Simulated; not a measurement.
Single-point calculation of Y6FeBi2

Y6FeBi2 (9 atoms in the cell), computed with DFT PBE, scalar-relativistic, plane waves, PAW, spin-polarised.

The structure derives from a Materials Project entry. Figures and captions count atoms from 1; the log counts them from 0 in places.

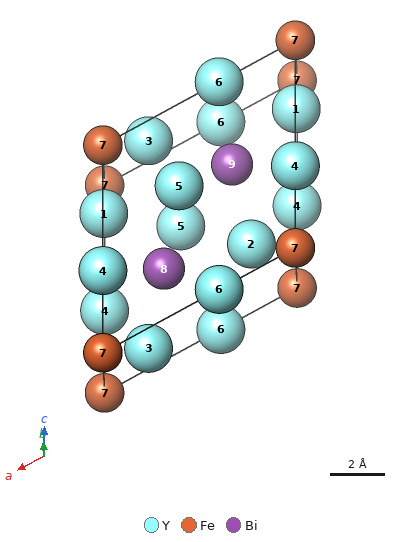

The structure as given in the input (spheres-only view of the cell of the calculation, set on other vectors, seen at an oblique angle; atoms are numbered from 1 in the order of the input). An atom can appear more than once, as a periodic image.

**The input**
```yaml
crystal:
  lattice:
    - [8.3683283159, 0.0, 0.0]
    - [-4.184164158, 7.2471849088, 0.0]
    - [0.0, 0.0, 4.219605]
  atoms:
    - { symbol: "Y", position: [0.232832, 0.0, 0.5], spin: -0.11 }
    - { symbol: "Y", position: [0.0, 0.232832, 0.5], spin: -0.11 }
    - { symbol: "Y", position: [0.767168, 0.767168, 0.5], spin: -0.11 }
    - { symbol: "Y", position: [0.60405, 0.0, 0.0], spin: -0.04 }
    - { symbol: "Y", position: [0.0, 0.60405, 0.0], spin: -0.04 }
    - { symbol: "Y", position: [0.39595, 0.39595, 0.0], spin: -0.04 }
    - { symbol: Fe, position: [0.0, 0.0, 0.0], spin: 1.86 }
    - { symbol: Bi, position: [0.3436821759, 0.6873643618, 0.5] }
    - { symbol: Bi, position: [0.66666667, 0.33333333, 0.5] }
magnetization:
  spin_polarized: true
basis:
  ecutwfc: 420
  fft_grid_basis: typed
kpoints:
  mp_grid: { grid: [6, 6, 8] }
hamiltonian:
  xc: pbe
  pseudopotentials: { kind: paw }
scf:
  occupations: { method: gaussian, width: 0.05 }
output:
  forces: true
  stress: true
  eigenvalues: true
  bader: true
  write_density: true
  volumetric_format: npy
  populations: true
```

Hardware: 2 threads of Arm Neoverse N1, 98 GiB of memory available, shared host.

Launch command:
```bash
dft run input.yaml --threads 2 --pin off --max-ram 4096MiB --backend cpu --events-out ev --progress --plain --runs-dir out
```

**Log**
```
Engine: dft, aarch64-unknown-linux-gnu
Pseudopotentials: kind: paw
Pseudopotential: Y, paw, valence charge 11, recommended cutoff 420 eV (normal), Y.paw
Pseudopotential: Fe, paw, valence charge 16, recommended cutoff 420 eV (normal), Fe.paw
Pseudopotential: Bi, paw, valence charge 15, recommended cutoff 420 eV (normal), Bi.paw
Functional definition: PBE
  parameter kappa = 0.804
  parameter beta = 0.06672455060314922
  exchange = pbe_x(kappa = kappa, mu = beta*pi^2/3)
  correlation = pbe_c(beta = beta)
Crystal: 9 atoms, lattice volume = 255.906 Å³
Basis set: ecut = 420 eV, 4947 PW (Γ), exchange–correlation on 120×120×60 points (8 copies of the dense FFT grid, shifted against one another)
Bands: 69, of which v1, the nominal top of the filled ones, is band 56 counted from 1 (55 counted from 0)
Symmetry: 2 space group operations
Space group: Pm (ITA 6), of the structure as read, at distance tolerance 6.3e-5 Å
Magnetic group: BNS 6.18 (UNI 25), of the structure as read, at distance tolerance 6.3e-5 Å
k-points: 100 of 288 (time reversal used)
Non-local potential: Y, projectors of the file, l = 0: 3, l = 1: 2, l = 2: 2, l = 3: 1
Non-local potential: Fe, projectors of the file, l = 0: 3, l = 1: 2, l = 2: 3, l = 3: 1
Non-local potential: Bi, projectors of the file, l = 0: 2, l = 1: 2, l = 2: 2, l = 3: 2
PAW form: soft (Blöchl's): semilocal exchange-correlation on the pseudo side does not see the compensation charge
PAW one-centre angular grid: Y, 590 points (default); XC on 64 Gauss nodes
PAW one-centre angular grid: Fe, 590 points (default); XC on 64 Gauss nodes
PAW one-centre angular grid: Bi, 590 points (default); XC on 64 Gauss nodes
Initial density: superposition of atomic densities (chi_scale 0.1, normalization cell, long waves kept (reshape's long-wave potential 0.07 eV rms))
Starting moments: Σ|m| = 2.31 μB on 7 of 9 sites
Initial wavefunctions: pseudopotential atomic-orbital guess
Functional: x = pbe(κ = 0.804, μ = 0.2195149727645171), c = pbe(β = 0.06672455060314922)
SCF iter   1: F=—  HF=-52375.636303 eV  |F-HF|=—  |Δ(HF+E_count)|=         —  Δρ=6.26e-2 (↑2.25e-2 ↓6.26e-2)  dr2=7.96e1  dr2_m=1.61e0  M=0.591 μB ∫|m|=0.969 μB  β_m=0.30  ethr=3.10e-3  ⟨swp⟩=6.8  Hψ=52633  notcnv=0  defer=19
Mixer restart at iter 1: flushing history
preconditioner: auto → Kerker (q_TF=auto, 2.377 Å⁻¹)  [metal: Δε(μ)=0.002 eV  Ē_g=4.222 eV  σ=0.050 eV  W_gap=0.02  n_scr=68 (ndim 8)  ℏωp=13.9 eV  f_vac=0.000  D(μ)=13.91/eV (n_scr^D=142)]
spin=Collinear: Kerker preconditioning applied to the charge; magnetization (m = ρ↑ − ρ↓) channel mixes plain (no charge-response kernel on spin).
SCF iter   2: F=—  HF=-52375.292022 eV  |F-HF|=—  |Δ(HF+E_count)|=   3.44e-1  Δρ=3.20e-2 (↑2.69e-2 ↓3.20e-2)  dr2=3.97e1  dr2_m=1.07e0  M=0.306 μB ∫|m|=0.873 μB  β_m=0.46  ethr=3.10e-3  ⟨swp⟩=3.0  Hψ=30040  notcnv=0  defer=1096
SCF iter   3: F=—  HF=-52370.976159 eV  |F-HF|=—  |Δ(HF+E_count)|=    4.32e0  Δρ=2.41e-2 (↑1.60e-2 ↓2.41e-2)  dr2=1.54e1  dr2_m=4.48e-2  M=0.373 μB ∫|m|=0.943 μB  β_m=0.43  ethr=3.10e-3  ⟨swp⟩=3.0  Hψ=30010  notcnv=0  defer=1112
SCF iter   4: F=—  HF=-52368.487955 eV  |F-HF|=—  |Δ(HF+E_count)|=    2.49e0  Δρ=1.32e-2 (↑7.69e-3 ↓1.32e-2)  dr2=1.20e0  dr2_m=2.50e-2  M=0.294 μB ∫|m|=0.935 μB  β_m=0.69  ethr=3.10e-3  ⟨swp⟩=4.1  Hψ=26746  notcnv=0  defer=934
SCF iter   5: F=—  HF=-52369.569909 eV  |F-HF|=—  |Δ(HF+E_count)|=    1.08e0  Δρ=1.17e-2 (↑5.16e-3 ↓1.17e-2)  dr2=2.27e-1  dr2_m=1.56e-1  M=0.604 μB ∫|m|=1.398 μB  β_m=0.84  ethr=1.07e-3  ⟨swp⟩=3.4  Hψ=21163  notcnv=0  defer=937
SCF iter   6: F=—  HF=-52369.620312 eV  |F-HF|=—  |Δ(HF+E_count)|=   5.04e-2  Δρ=1.47e-2 (↑1.47e-2 ↓4.83e-3)  dr2=3.94e-1  dr2_m=2.12e-1  M=0.772 μB ∫|m|=2.095 μB  β_m=0.81  ethr=2.03e-4  ⟨swp⟩=3.9  Hψ=30275  notcnv=0  defer=936
SCF iter   7: F=—  HF=-52369.641362 eV  |F-HF|=—  |Δ(HF+E_count)|=   2.10e-2  Δρ=1.04e-2 (↑1.04e-2 ↓2.53e-3)  dr2=3.07e-1  dr2_m=8.16e-2  M=0.730 μB ∫|m|=2.643 μB  β_m=0.83  ethr=2.03e-4  ⟨swp⟩=2.4  Hψ=20041  notcnv=0  defer=1050
SCF iter   8: F=—  HF=-52369.663018 eV  |F-HF|=—  |Δ(HF+E_count)|=   2.17e-2  Δρ=3.15e-3 (↑3.15e-3 ↓1.27e-3)  dr2=6.75e-2  dr2_m=4.68e-3  M=0.713 μB ∫|m|=3.070 μB  β_m=0.92  ethr=2.03e-4  ⟨swp⟩=2.3  Hψ=16493  notcnv=0  defer=1058
SCF iter   9: F=—  HF=-52369.662746 eV  |F-HF|=—  |Δ(HF+E_count)|=   2.71e-4  Δρ=3.02e-3 (↑3.02e-3 ↓1.26e-3)  dr2=1.73e-2  dr2_m=9.86e-3  M=0.721 μB ∫|m|=3.053 μB  β_m=0.96  ethr=6.02e-5  ⟨swp⟩=1.7  Hψ=16103  notcnv=0  defer=1041
SCF iter  10: F=—  HF=-52369.662949 eV  |F-HF|=—  |Δ(HF+E_count)|=   2.03e-4  Δρ=8.30e-4 (↑8.49e-5 ↓8.30e-4)  dr2=2.46e-3  dr2_m=3.89e-4  M=0.707 μB ∫|m|=3.237 μB  β_m=0.98  ethr=1.55e-5  ⟨swp⟩=2.2  Hψ=21817  notcnv=0  defer=1045
SCF iter  11: F=—  HF=-52369.663268 eV  |F-HF|=—  |Δ(HF+E_count)|=   3.19e-4  Δρ=3.80e-4 (↑3.80e-4 ↓2.37e-4)  dr2=8.41e-5  dr2_m=2.19e-4  M=0.701 μB ∫|m|=3.293 μB  β_m=0.98  ethr=2.20e-6  ⟨swp⟩=2.0  Hψ=20527  notcnv=0  defer=1037
SCF iter  12: F=—  HF=-52369.663274 eV  |F-HF|=—  |Δ(HF+E_count)|=   6.32e-6  Δρ=5.37e-5 (↑5.37e-5 ↓2.25e-5)  dr2=5.83e-6  dr2_m=2.54e-6  M=0.703 μB ∫|m|=3.265 μB  β_m=0.99  ethr=7.50e-8  ⟨swp⟩=2.2  Hψ=22511  notcnv=0  defer=1033
SCF iter  13: F=—  HF=-52369.663276 eV  |F-HF|=—  |Δ(HF+E_count)|=   1.96e-6  Δρ=1.92e-5 (↑1.92e-5 ↓9.05e-6)  dr2=1.28e-6  dr2_m=3.53e-7  M=0.702 μB ∫|m|=3.265 μB  β_m=1.00  ethr=5.20e-9  ⟨swp⟩=2.0  Hψ=24880  notcnv=0  defer=1033
SCF iter  14: F=—  HF=-52369.663277 eV  |F-HF|=—  |Δ(HF+E_count)|=   7.84e-7  Δρ=4.57e-6 (↑4.57e-6 ↓4.42e-6)  dr2=1.83e-7  dr2_m=1.67e-8  M=0.702 μB ∫|m|=3.265 μB  β_m=1.00  ethr=1.14e-9  ⟨swp⟩=2.0  Hψ=17088  notcnv=0  defer=1033
SCF iter  15: F=—  HF=-52369.663277 eV  |F-HF|=—  |Δ(HF+E_count)|=   6.19e-8  Δρ=7.20e-6 (↑4.64e-6 ↓7.20e-6)  dr2=3.50e-7  dr2_m=8.74e-9  M=0.702 μB ∫|m|=3.265 μB  β_m=1.00  ethr=1.64e-10  ⟨swp⟩=2.5  Hψ=25338  notcnv=0  defer=1033
SCF iter  16: F=—  HF=-52369.663277 eV  |F-HF|=—  |Δ(HF+E_count)|=   4.37e-8  Δρ=1.06e-6 (↑9.10e-7 ↓1.06e-6)  dr2=5.75e-9  dr2_m=1.55e-9  M=0.702 μB ∫|m|=3.265 μB  β_m=1.00  ethr=1.64e-10  ⟨swp⟩=2.0  Hψ=24867  notcnv=0  defer=1033
SCF iter  17: F=-52369.663277 eV  HF=-52369.663277 eV  |F-HF|=3.89e-8  |Δ(HF+E_count)|=   1.12e-8  Δρ=2.66e-6 (↑8.67e-7 ↓2.66e-6)  dr2=4.29e-8  dr2_m=2.42e-9  M=0.702 μB ∫|m|=3.265 μB  ethr=5.13e-12  ⟨swp⟩=12.3  Hψ=62708  notcnv=0
SCF 1 converged in 17 iterations: F = -52369.663277 eV  dr2 = 4.29e-8
  greatest PAW one-centre occupation: 1.001 electrons in one spin orbital (limit 2), on the Fe atom at site 6 (counted from 0), in its partial waves of l = 1
```

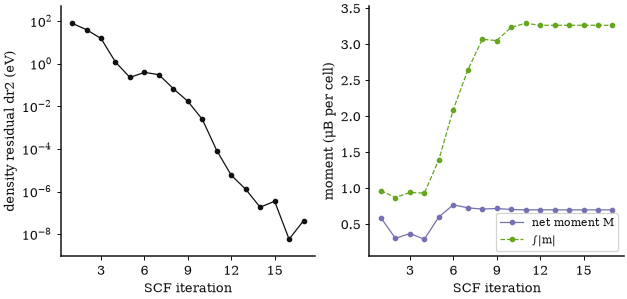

Convergence of the self-consistent field: density residual dr2 and magnetic moment against the SCF iteration. The residual comes down, with one marked jump up, by a factor of about 7, at step 17. The net moment goes from 0.6 to 0.7 μB per cell.

```
SCF converged after 17 iterations
Magnetization: 0.7022 μB (56.3511 up, 55.6489 down)
Absolute magnetization: 3.2663 μB (∫|ρ↑−ρ↓|, with the PAW one-centre terms)
Spin contamination: 0.9060 ħ² per cell (⟨S²⟩ above its minimum at these occupations)
Per-site moments (μB) at R_I (Å): [(-0.11087707242685711, 1.1846426992034798), (-0.11210961216004911, 1.1846426992063477), (-0.1130406499423812, 1.1846426992030898), (-0.041616817442510085, 1.3266190188731775), (-0.03949959399339016, 1.3667938336379377), (-0.03571243517019974, 1.3667938336297714), (1.858721337967492, 1.1846426992030898), (-0.0016661422422831068, 1.3130271198228904), (-0.0012208173462201076, 1.3577654734791185)]
Free energy (F): -52369.663277 eV
Harris-Foulkes:  -52369.663277 eV  (|F-HF|=3.89e-8)
Internal energy: -52369.654052 eV  (E = F + TS)
E sigma→0 (E₀):  -52369.658664 eV
Entropy (-TS):   -0.009225 eV (-1.025 meV/atom)
Fermi energy:    11.062468 eV
--- Per-component energies (eV) ---
  E_band       = -1134.415168
  E_kinetic    = 2790.087524
  E_local      = -9869.948875  (includes V_loc(G=0)·N_el)
  E_nonlocal   = 1635.301818
  E_hartree    = 3570.303936
  E_xc         = -1459.257130
  E_vxc        = -1633.892395  (∫ρ·V_xc dr)
  E_paw        = -39648.972769  (= ΣΔE_a)
  E_vpaw       = -1196.586647  (= ΣTr[D̂ρ^β])
  E_aug_tail   = -0.000003  (compensation charges beyond the density's cutoff)
  E_ewald      = -9387.168552
  E_smearing   = -0.009225  (= −TS)
  E_closure    = 0.000000  (closes the sum)
  Σ components = -52369.663277   (vs F -52369.663277, Δ=0.00e0)
--- Forces (eV/Å), atoms counted from 1 ---
  atom   1  Y     -0.21525841     0.17404169     0.00000000
  atom   2  Y      0.11799053     0.08852209    -0.00000000
  atom   3  Y      0.08889074     0.06921355     0.00000000
  atom   4  Y      0.11945239     0.26462986     0.00000000
  atom   5  Y      0.02445304     0.07060662     0.00000000
  atom   6  Y     -0.11801433     0.08290231     0.00000000
  atom   7  Fe    -0.01133820     0.01841529     0.00000000
  atom   8  Bi     0.00330678    -0.79074971    -0.00000000
  atom   9  Bi    -0.00948100     0.02244306     0.00000000
  max |Σ_I F_I| component: 2.48e-5 eV/Å
--- Stress (GPa, compression-positive) ---
       -0.022675      -0.031792       0.000000
       -0.031792      -0.352119      -0.000000
        0.000000      -0.000000      -0.429045
  P = ⅓ Tr σ = -0.2679 GPa (-2.679 kbar)
--- Band table (eV; the first three rows and the last of 200) ---
  k-point 0 ↑: bands = ["-76.5769", "-42.7113", "-42.7039", "-42.4829", "-32.0407", "-32.0181", "-31.9301", "-31.3519", "-31.3105", "-31.2876", "-12.1102", "-12.0680", "-12.0392", "-12.0272", "-12.0106", "-11.9908", "-11.9735", "-11.9694", "-11.9043", "-11.5873", "-11.4985", "-11.4852", "-11.4333", "-11.4127", "-11.3993", "-11.3602", "-11.3577", "-11.3288", "-11.3177", "-11.3089", "-11.3027", "-11.3019", "-11.2860", "-11.2482", "-11.2242", "-11.2045", "-11.1442", "-11.1317", "-0.1198", "0.3230", "7.1484", "7.1995", "7.2659", "8.2582", "8.4218", "8.6829", "9.0593", "9.0704", "9.1949", "9.2015", "9.6457", "9.7475", "9.8820", "10.1737", "10.3666", "11.4354", "11.5508", "11.7577", "12.0744", "12.0782", "12.1037", "12.1309", "12.1611", "12.7927", "12.8260", "12.8348", "13.0602", "13.1534", "13.2414"]
  k-point 1 ↑: bands = ["-76.5769", "-42.7113", "-42.7039", "-42.4829", "-32.0403", "-32.0177", "-31.9297", "-31.3516", "-31.3102", "-31.2873", "-12.1063", "-12.0718", "-12.0518", "-12.0387", "-12.0121", "-11.9929", "-11.9836", "-11.9639", "-11.9003", "-11.5880", "-11.5016", "-11.4891", "-11.4348", "-11.4171", "-11.4013", "-11.3496", "-11.3473", "-11.3320", "-11.3266", "-11.3077", "-11.3014", "-11.2923", "-11.2874", "-11.2548", "-11.2306", "-11.2059", "-11.1449", "-11.1323", "-0.0436", "0.3451", "7.2770", "7.3264", "7.3891", "8.2790", "8.4361", "8.6886", "9.0523", "9.0594", "9.1817", "9.1987", "9.3604", "9.5316", "9.9182", "10.0325", "10.3039", "11.3074", "11.3705", "11.7136", "11.7336", "11.7475", "12.2043", "12.2674", "12.3318", "12.6293", "12.7297", "12.7591", "13.0448", "13.4711", "13.5349"]
  k-point 2 ↑: bands = ["-76.5769", "-42.7113", "-42.7038", "-42.4832", "-32.0393", "-32.0167", "-31.9286", "-31.3509", "-31.3095", "-31.2866", "-12.1004", "-12.0833", "-12.0770", "-12.0639", "-12.0256", "-12.0083", "-11.9795", "-11.9581", "-11.8911", "-11.5898", "-11.5095", "-11.4994", "-11.4379", "-11.4249", "-11.4017", "-11.3398", "-11.3387", "-11.3293", "-11.3215", "-11.3177", "-11.3035", "-11.2796", "-11.2758", "-11.2685", "-11.2455", "-11.2089", "-11.1469", "-11.1339", "0.1531", "0.4006", "7.5497", "7.6270", "7.6946", "8.2210", "8.3405", "8.4856", "8.7614", "9.0465", "9.0495", "9.0832", "9.1748", "9.1950", "10.3018", "10.3373", "10.4195", "11.1726", "11.1860", "11.2239", "11.2368", "11.3206", "12.0388", "12.1161", "12.3461", "12.6255", "12.7161", "12.7333", "12.8028", "13.8951", "13.9648"]
  k-point 99 ↓: bands = ["-74.5368", "-40.6975", "-40.6075", "-40.6045", "-32.0543", "-32.0337", "-31.9483", "-31.4254", "-31.3839", "-31.3600", "-12.1265", "-12.1161", "-12.1026", "-12.0992", "-12.0563", "-12.0472", "-12.0172", "-12.0076", "-11.9275", "-11.6906", "-11.5900", "-11.5565", "-11.4868", "-11.4485", "-11.4291", "-11.4191", "-11.4031", "-11.3895", "-11.3281", "-11.3160", "-11.3135", "-11.3084", "-11.3012", "-11.2851", "-11.2839", "-11.2500", "-11.2255", "-11.2016", "0.4689", "0.4885", "7.0775", "7.5253", "7.7088", "8.2514", "8.4483", "8.5104", "8.8037", "9.9260", "10.0253", "10.0802", "10.1082", "10.1613", "10.2904", "10.5439", "10.6738", "10.8003", "11.1471", "11.3595", "11.3683", "11.5169", "11.5336", "11.6074", "12.5563", "12.8254", "13.0685", "13.4261", "13.4777", "13.6857", "14.0266"]
--- Löwdin populations: 9 sites ---
  site symbol       q [e]    m [muB]
     0      Y     10.8793    -0.2825
     1      Y     10.8762    -0.2821
     2      Y     10.8718    -0.2874
     3      Y     10.7235    -0.0843
     4      Y     10.7085    -0.0700
     5      Y     10.7074    -0.0624
     6     Fe     15.7634     1.8874
     7     Bi     15.4255    -0.0082
     8     Bi     15.4299    -0.0075
  spilling = 0.005487 (of n_electrons = 112.000000)
--- Bader charges: 9 sites ---
  site symbol  charge [e]  shift [e]    m [muB]
     0      Y      1.0111     0.0000    -0.2180
     1      Y      0.9675     0.0000    -0.2214
     2      Y      1.0054     0.0000    -0.2212
     3      Y      1.2088     0.0000    -0.0765
     4      Y      1.1758     0.0000    -0.0678
     5      Y      1.1651     0.0000    -0.0628
     6     Fe     -2.7197     0.0000     1.5860
     7     Bi     -1.9058     0.0000    -0.0088
     8     Bi     -1.9083     0.0000    -0.0073
  estimated error of the sums over rays = 8.1e-4 e
```

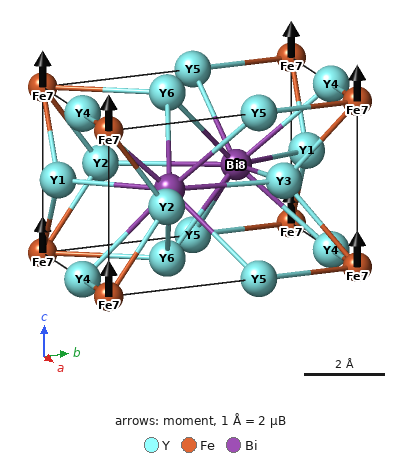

Magnetic moments of the sites as black arrows (ball-and-stick view of the cell of the calculation, seen slightly off an axis; atoms are numbered from 1 in the order of the input); small moments hardly show. The run is collinear, so the axis drawn is arbitrary. Site moments: Fe7 (1.86 μB); Y1, Y2, Y3 (−0.11 μB). They are counted near the atoms and needn't add up to the moment of the cell.

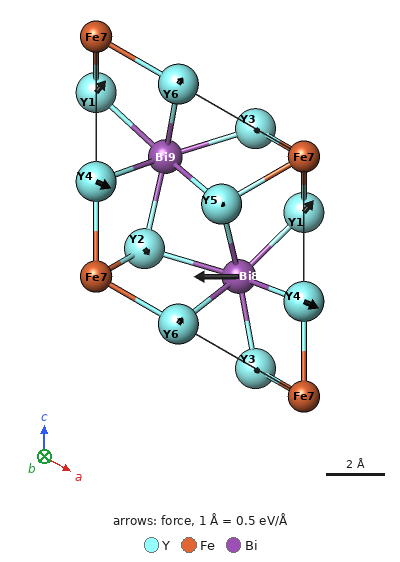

Forces on the atoms as black arrows (ball-and-stick view of the cell of the calculation, set on other vectors, along the b axis; atoms are numbered from 1 in the order of the input); the smallest are left out. The largest act on Bi8 (0.79 eV/Å); Y4 (0.29 eV/Å); Y1 (0.28 eV/Å). The geometry is not a stationary point of this energy.

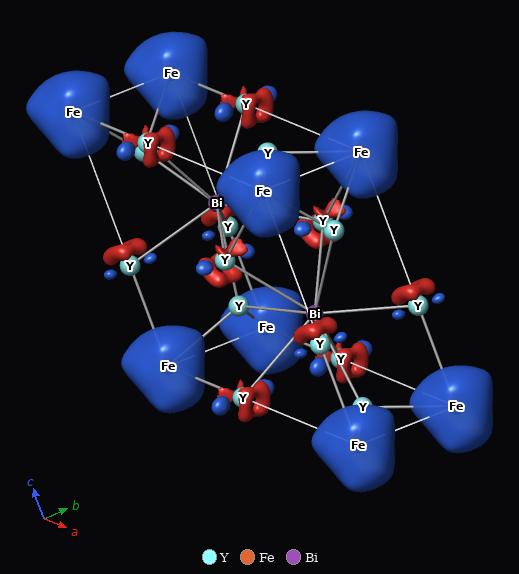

Isosurfaces of the spin density (up minus down) at +0.01 (blue) and −0.01 e/Å³ (red), seen at an oblique angle. Sticks mark near contacts. The outline is the cell set on symmetry axes. The cell of the calculation (9 atoms) carries 0.7 μB net. In a PAW calculation such maps are meaningful between the atoms, not at the nuclei.

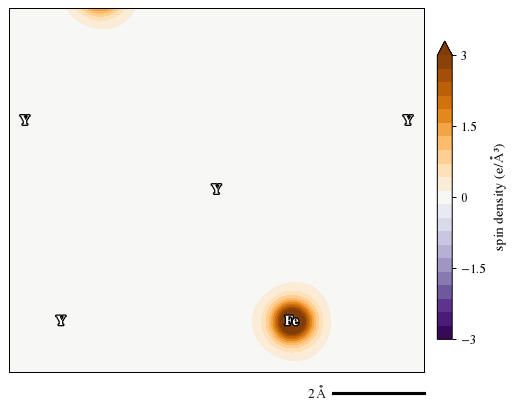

Spin density (up minus down) on the (010) plane of the conventional cell. The cell of the calculation (9 atoms) carries 0.7 μB net.

**Key numbers**

```json
{"quantity": "outcome", "value": "converged"}
{"quantity": "space group (tolerance 0.01 Å)", "value": "Pm (6)"}
{"quantity": "electrons treated", "value": "112"}
{"quantity": "free energy", "value": "−52369.6633 eV"}
{"quantity": "Fermi energy", "value": "11.062 eV"}
{"quantity": "gap on the k-point mesh", "value": "none (metallic)"}
{"quantity": "net moment of the cell", "value": "0.70 μB"}
{"quantity": "integrated absolute moment", "value": "3.27 μB"}
{"quantity": "pressure", "value": "−0.27 GPa"}
{"quantity": "largest force (length of the vector)", "value": "0.791 eV/Å"}
{"quantity": "wall time", "value": "14 min (CPU time 28 min)"}
{"quantity": "peak memory", "value": "2.2 GiB"}
```

**Remarks**

Spin–orbit coupling is left out, which matters for Bi.
